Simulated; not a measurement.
## Field-gradient calculation, with input and output: SrO

- system: SrO (I4/mmm, 2 atoms in the cell)
- method: DFT, PBE, PAW with the program's default frozen-core files, scalar-relativistic, no spin polarisation

The structure derives from an entry of the Crystallography Open Database. It belongs to a series of runs on one base structure; here: zz strain of +1 %, PAW files.

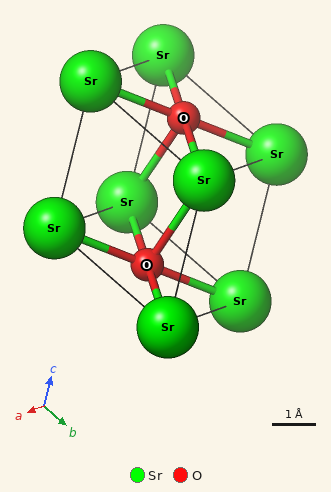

Fig. 1: The input geometry (ball-and-stick view of the reduced cell, seen slightly off an axis).

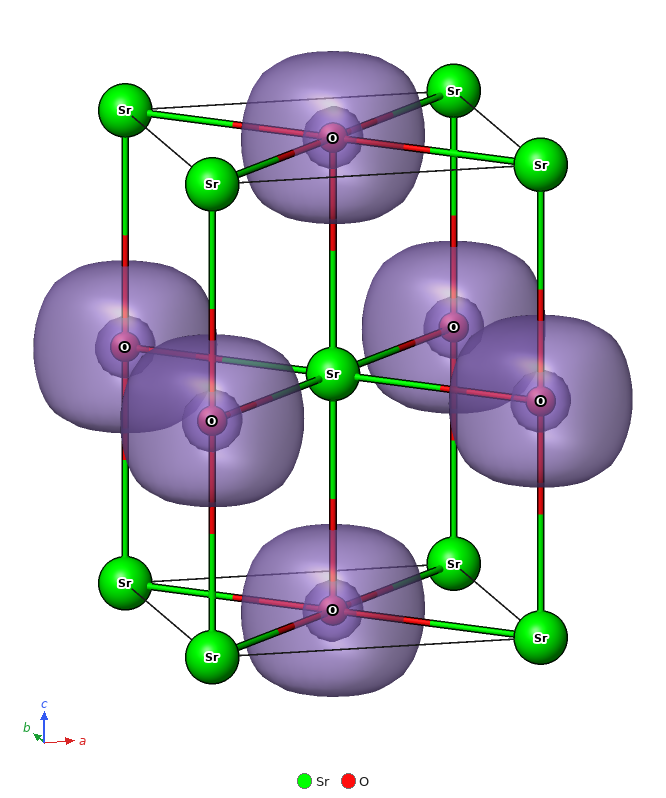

Fig. 2: Isosurface of the electron localisation function at 0.65 (purple), seen slightly off an axis. Only the valence region is drawn (cores and ρ < 0.01 e/Å³ removed). Sticks mark near contacts. The outline is the cell set on symmetry axes. Core electrons are frozen (PAW), so the fields are smoothed inside the atomic spheres.

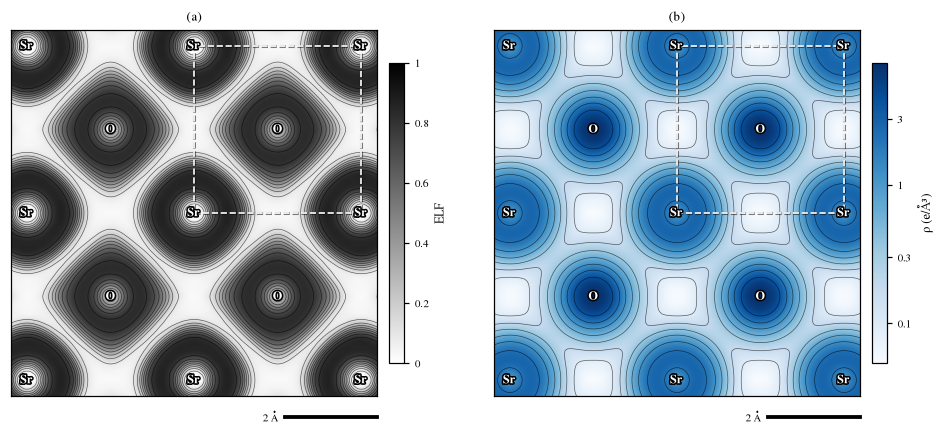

Fig. 3: (a) electron localisation function; (b) valence electron density on the (001) plane of the conventional cell. Atoms in the plane: Sr and O. Sr–O (2.57 Å): ρ at the midpoint is about 0.24 e/Å³; the ELF is about 0.10 at the midpoint (a largely ionic contact). Away from the nuclei the density in this plane falls to 0.05 e/Å³ at its lowest. The strong features right at Sr lie inside the PAW spheres (semicore, d or f shells) and say nothing about bonding.

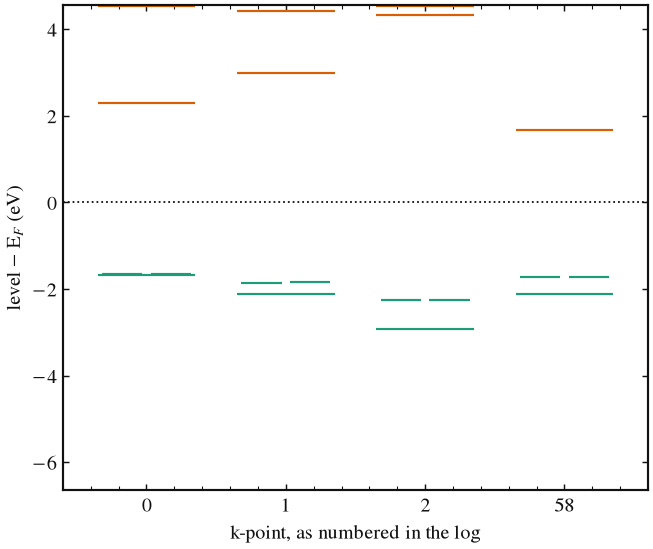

Fig. 4: Kohn–Sham levels near the Fermi level (dotted) at the few k-points that the log prints; levels within 0.02 eV of each other stand side by side. Among these points the highest filled and lowest empty levels are 3.33 eV apart; the gap on the full mesh, 3.29 eV, has an edge at a point that isn't printed.

The input and output of the run follow.

Input:
```yaml
crystal:
  lattice:
    - [0.0, 2.5698, 2.595498]
    - [2.5698, 0.0, 2.595498]
    - [2.5698, 2.5698, 0.0]
  atoms:
    - { symbol: Sr, position: [0.0, 0.0, 0.0] }
    - { symbol: O, position: [0.5, 0.5, 0.5] }
kpoints:
  mp_grid: { grid: [8, 8, 8] }
scf:
  occupations: { method: fermi_dirac, width: 0.02 }
hamiltonian:
  xc: pbe
  pseudopotentials: { kind: paw }
output:
  forces: true
  stress: true
  eigenvalues: true
  efg: { contact_densities: true }
  write_density: true
  write_potential: true
  elf: true
  volumetric_format: npy
```

Command:
```bash
dft run input.yaml --threads 1 --pin off --max-ram 3072MiB --backend cpu --events-out ev --progress --plain --runs-dir out
```

Output:
```
Sr: output.efg is read without spin–orbit coupling, which moves field gradients at and beside such atoms by some per cent and up to a factor of two; PAW files take it under magnetization.noncollinear and magnetization.spin_orbit
Engine: dft, x86_64-unknown-linux-gnu
Pseudopotentials: kind: paw
Pseudopotential: Sr, paw, valence charge 10, recommended cutoff 420 eV (normal), Sr.paw
Pseudopotential: O, paw, valence charge 6, recommended cutoff 420 eV (normal), O.paw
Functional definition: PBE
  parameter kappa = 0.804
  parameter beta = 0.06672455060314922
  exchange = pbe_x(kappa = kappa, mu = beta*pi^2/3)
  correlation = pbe_c(beta = beta)
Crystal: 2 atoms, lattice volume = 34.281 Å³
Basis set: ecut = 420 eV, 645 PW (Γ), exchange–correlation on 50×50×50 points (8 copies of the dense FFT grid, shifted against one another)
Bands: 12, of which v1, the nominal top of the filled ones, is band 8 counted from 1 (7 counted from 0)
Symmetry: 16 space group operations
Space group: I4/mmm (ITA 139), of the structure as read, at distance tolerance 3.2e-5 Å
k-points: 59 of 512
Non-local potential: Sr, projectors of the file, l = 0: 3, l = 1: 2, l = 2: 2
Non-local potential: O, projectors of the file, l = 0: 2, l = 1: 2, l = 2: 1
PAW form: soft (Blöchl's): semilocal exchange-correlation on the pseudo side does not see the compensation charge
PAW one-centre angular grid: Sr, 110 points (default); XC on 64 Gauss nodes
PAW one-centre angular grid: O, 110 points (default); XC on 64 Gauss nodes
Initial density: superposition of atomic densities (neutral atoms: chi_scale 0, normalization atom), corrected by the library's trained network
Initial wavefunctions: pseudopotential atomic-orbital guess
Functional: x = pbe(κ = 0.804, μ = 0.2195149727645171), c = pbe(β = 0.06672455060314922)
SCF iter   1: F=—  HF=-4114.622148 eV  |F-HF|=—  |Δ(HF+E_count)|=         —  Δρ=3.59e-4  dr2=5.77e-6  ethr=1.77e-3  ⟨swp⟩=8.8  Hψ=5750  notcnv=0
preconditioner: auto → none  [insulator: Δε(μ)=3.285 eV  Ē_g=16.158 eV  σ=0.020 eV  W_gap=1.00  n_scr=8 (ndim 8)  ℏωp=23.7 eV  f_vac=0.000  D(μ)=0.00/eV (n_scr^D=0)  ε∞_Penn≈3.2]
SCF iter   2: F=—  HF=-4114.623170 eV  |F-HF|=—  |Δ(HF+E_count)|=   1.02e-3  Δρ=4.29e-4  dr2=6.79e-5  ethr=3.61e-8  ⟨swp⟩=4.3  Hψ=2660  notcnv=0
SCF iter   3: F=—  HF=-4114.623194 eV  |F-HF|=—  |Δ(HF+E_count)|=   2.41e-5  Δρ=1.79e-4  dr2=9.31e-6  ethr=3.61e-8  ⟨swp⟩=2.0  Hψ=1121  notcnv=0
SCF iter   4: F=—  HF=-4114.623218 eV  |F-HF|=—  |Δ(HF+E_count)|=   2.40e-5  Δρ=4.93e-5  dr2=8.34e-7  ethr=3.61e-8  ⟨swp⟩=3.0  Hψ=1223  notcnv=0
SCF iter   5: F=—  HF=-4114.623218 eV  |F-HF|=—  |Δ(HF+E_count)|=   1.95e-7  Δρ=2.66e-5  dr2=2.71e-7  ethr=5.21e-9  ⟨swp⟩=1.0  Hψ=719  notcnv=0
SCF iter   6: F=-4114.623218 eV  HF=-4114.623218 eV  |F-HF|=6.73e-8  |Δ(HF+E_count)|=   3.48e-8  Δρ=1.37e-5  dr2=7.62e-8  ethr=6.25e-10  ⟨swp⟩=7.9  Hψ=4331  notcnv=0
SCF 1 converged in 6 iterations: F = -4114.623218 eV  dr2 = 7.62e-8
  greatest PAW one-centre occupation: 0.987 electrons in one spin orbital (limit 2), on the Sr atom at site 0 (counted from 0), in its partial waves of l = 0
SCF converged after 6 iterations
Free energy (F): -4114.623218 eV
Harris-Foulkes:  -4114.623218 eV  (|F-HF|=6.73e-8)
Internal energy: -4114.623218 eV  (E = F + TS)
E sigma→0 (E₀):  -4114.623218 eV
Fermi energy:    9.504376 eV
--- Per-component energies (eV) ---
  E_band       = -59.566005
  E_kinetic    = 422.961605
  E_local      = -868.145017  (includes V_loc(G=0)·N_el)
  E_nonlocal   = 250.155436
  E_hartree    = 235.262007
  E_xc         = -249.378226
  E_vxc        = -259.171213  (∫ρ·V_xc dr)
  E_paw        = -2852.336331  (= ΣΔE_a)
  E_vpaw       = -75.889477  (= ΣTr[D̂ρ^β])
  E_aug_tail   = 0.002404  (compensation charges beyond the density's cutoff)
  E_ewald      = -1053.145095
  E_smearing   = -0.000000  (= −TS)
  E_closure    = 0.000000  (closes the sum)
  Σ components = -4114.623218   (vs F -4114.623218, Δ=0.00e0)
--- Forces (eV/Å), atoms counted from 1 ---
  atom   1  Sr     0.00000000     0.00000000     0.00000000
  atom   2  O      0.00000000    -0.00000000    -0.00000000
  max |Σ_I F_I| component: 3.46e-29 eV/Å
--- Stress (GPa, compression-positive) ---
        2.414239       0.000000      -0.000000
        0.000000       2.414239      -0.000000
       -0.000000      -0.000000       1.153308
  P = ⅓ Tr σ = 1.9939 GPa (19.939 kbar)
--- PAW observables at the nuclei: V_zz in 10²¹ V/m², potentials from the cell's mean, atoms counted from 1 ---
  atom   1  Sr V_zz =    +1.006011   η = 0.0000   by run symmetry: allowed
            electrostatic potential = -5511.499229 V   contact ρ = 401066.982300 e/Å³
  atom   2  O  V_zz =    +0.319456   η = 0.0000   by run symmetry: allowed
            electrostatic potential = -625.901371 V   contact ρ = 2157.262390 e/Å³
--- Band table (eV; the first three rows and the last of 59) ---
  k-point 0: bands = ["-24.4925", "-7.2085", "-6.1450", "-6.1381", "-6.1381", "7.8221", "7.8551", "7.8551", "11.7878", "14.0357", "14.1106", "14.1106"]
  k-point 1: bands = ["-24.4733", "-7.5662", "-6.1562", "-6.1488", "-5.8307", "7.3985", "7.6465", "7.6641", "12.4805", "13.9241", "14.3645", "14.4065"]
  k-point 2: bands = ["-24.4264", "-8.1267", "-6.1877", "-6.1743", "-5.3870", "6.5907", "7.2413", "7.2506", "13.8237", "14.0289", "15.1853", "15.2130"]
  k-point 58: bands = ["-24.3237", "-7.1781", "-7.0802", "-6.4859", "-6.4859", "7.3840", "7.7730", "7.7730", "11.1849", "15.6230", "18.0264", "18.0761"]
```

File rho_z.tsv:
```
# z_ang	rho[e/angstrom^3]
# format = dft-planar-average/11
# lattice	0.000000000	2.569800000	2.595498000
# lattice	2.569800000	0.000000000	2.595498000
# lattice	2.569800000	2.569800000	0.000000000
# sites	2
# site	38	0.000000000	0.000000000	0.000000000
# site	8	2.569800000	2.569800000	2.595498000
0.000000	5.622685e-1
0.145370	5.594122e-1
0.290740	5.453324e-1
0.436110	5.102440e-1
0.581479	4.529147e-1
0.726849	3.866120e-1
0.872219	3.327851e-1
1.017589	3.108629e-1
1.162959	3.337925e-1
1.308329	4.023521e-1
1.453698	4.971973e-1
1.599068	5.850414e-1
1.744438	6.365102e-1
1.889808	6.365102e-1
2.035178	5.850414e-1
2.180548	4.971973e-1
2.325917	4.023521e-1
2.471287	3.337925e-1
2.616657	3.108629e-1
2.762027	3.327851e-1
2.907397	3.866120e-1
3.052767	4.529147e-1
3.198136	5.102440e-1
3.343506	5.453324e-1
3.488876	5.594122e-1
```

File v_z.tsv:
```
# z_ang	v_es[eV]	v_tot[eV]
# format = dft-planar-average/11
# xc	pbe
# density_cutoff_ev	1680
# datasets	Sr=:simpson_from_first_knot:soft	O=:simpson_from_first_knot:soft
# lattice	0.000000000	2.569800000	2.595498000
# lattice	2.569800000	0.000000000	2.595498000
# lattice	2.569800000	2.569800000	0.000000000
# sites	2
# site	38	0.000000000	0.000000000	0.000000000
# site	8	2.569800000	2.569800000	2.595498000
0.000000	-9.319143e0	-2.034478e1
0.145370	-8.589562e0	-1.954394e1
0.290740	-6.515704e0	-1.727345e1
0.436110	-3.482890e0	-1.396467e1
0.581479	-2.663020e-2	-1.020784e1
0.726849	3.228459e0	-6.674709e0
0.872219	5.841595e0	-3.848412e0
1.017589	7.310179e0	-2.264960e0
1.162959	7.579510e0	-1.988029e0
1.308329	7.324991e0	-2.319107e0
1.453698	6.933433e0	-2.820430e0
1.599068	6.518596e0	-3.324505e0
1.744438	6.250338e0	-3.636730e0
1.889808	6.250338e0	-3.636730e0
2.035178	6.518596e0	-3.324505e0
2.180548	6.933433e0	-2.820430e0
2.325917	7.324991e0	-2.319107e0
2.471287	7.579510e0	-1.988029e0
2.616657	7.310179e0	-2.264960e0
2.762027	5.841595e0	-3.848412e0
2.907397	3.228459e0	-6.674709e0
3.052767	-2.663020e-2	-1.020784e1
3.198136	-3.482890e0	-1.396467e1
3.343506	-6.515704e0	-1.727345e1
3.488876	-8.589562e0	-1.954394e1
```

Key numbers:

```json
{"quantity": "outcome", "value": "converged"}
{"quantity": "space group (tolerance 0.01 Å)", "value": "I4/mmm (139)"}
{"quantity": "electrons treated", "value": "16"}
{"quantity": "free energy", "value": "−4114.6232 eV"}
{"quantity": "Fermi energy", "value": "9.504 eV"}
{"quantity": "gap on the k-point mesh", "value": "3.29 eV"}
{"quantity": "pressure", "value": "1.99 GPa"}
{"quantity": "field gradient V_zz (10²¹ V/m²)", "value": "Sr 1.01, O 0.32"}
{"quantity": "largest force (length of the vector)", "value": "under 0.001 eV/Å"}
{"quantity": "hardware", "value": "1 thread of Intel Xeon (Sapphire Rapids), 64 GiB of memory available, shared host"}
{"quantity": "wall time", "value": "3.7 s"}
{"quantity": "peak memory", "value": "0.38 GiB"}
```

Remarks:

Warnings of the run: the field gradients leave out spin–orbit coupling.
